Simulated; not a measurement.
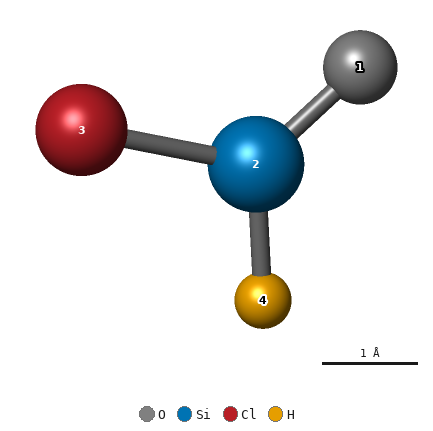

**Figure 1.** The structure (ball-and-stick view, seen at a tilt; atoms are numbered from 1 in the order of the input). Bond lengths as drawn: Cl–Si 2.02 Å, H–Si 1.47 Å and O–Si 1.51 Å.

# Run report: SiHClO, single-point calculation

- system: SiHClO
- method: RKS PBE-D4/def2-TZVPP

The geometry comes from this level: PBE0-D4/def2-TZVP.

Input:
```yaml
crystal:
  periodic: [false, false, false]
  atoms:
    - {symbol: O, position_ang: [-1.326189, -0.309372, 0.930369]}
    - {symbol: Si, position_ang: [-0.174509, 0.021259, 0.013026]}
    - {symbol: Cl, position_ang: [1.757058, -0.471052, 0.317183]}
    - {symbol: H, position_ang: [-0.256361, 0.759164, -1.260578]}
basis:
  gaussian: {orbitals: def2-TZVPP}
hamiltonian: {xc: pbe, dispersion: d4}
```

Machine: 2 threads of Arm Neoverse V1, 23 GiB of memory available, shared host.

Command:
```bash
dft run in.yaml --threads 2 --pin off --events-out ev --progress --plain --max-ram 4352MiB
```

What the program printed:
```
Functional definition: PBE
  name "PBE"
  cite "Perdew, Burke & Ernzerhof, Phys. Rev. Lett. 77, 3865 (1996) doi:10.1103/PhysRevLett.77.3865"
  parent pbe
  parameter kappa = 0.804
  parameter beta = 0.06672455060314922
  exchange = pbe_x(kappa = kappa, mu = beta*pi^2/3)
  correlation = pbe_c(beta = beta)
792 factors; their error is unknown
mean field evaluation 1: about -22445.3961 eV, gradient 7.4e1 eV
mean field evaluation 2: about -22284.7747 eV, gradient 2.1e2 eV
mean field evaluation 4: about -22454.8983 eV, gradient 1.4e1 eV
mean field evaluation 8: about -22455.2530 eV, gradient 2.8e-1 eV
mean field evaluation 16: about -22455.2291 eV, gradient 1.3e-4 eV
mean field -22455.22908864 eV, -825.2144483065 hartree, gradient 2.8e-5 eV, S^2 0.000000; 0 other end points of the search recorded, 0 dependent functions left out
reference -22455.22912166 eV, -825.2144495199 hartree; 20, 20 occupied and 109, 109 virtual orbitals, 792 factors
Total energy: -22455.31318573 eV, -825.2175388178 hartree
```

Summary:

| quantity | value |
| --- | --- |
| outcome | converged |
| total energy | −22455.3132 eV |
| mean-field energy | −22455.2291 eV |
| dispersion energy | −0.0841 eV |
| SCF solution under orbital rotations | stable |
| wall time | 0.95 s (CPU time 1.7 s) |
| peak memory | 0.13 GiB |
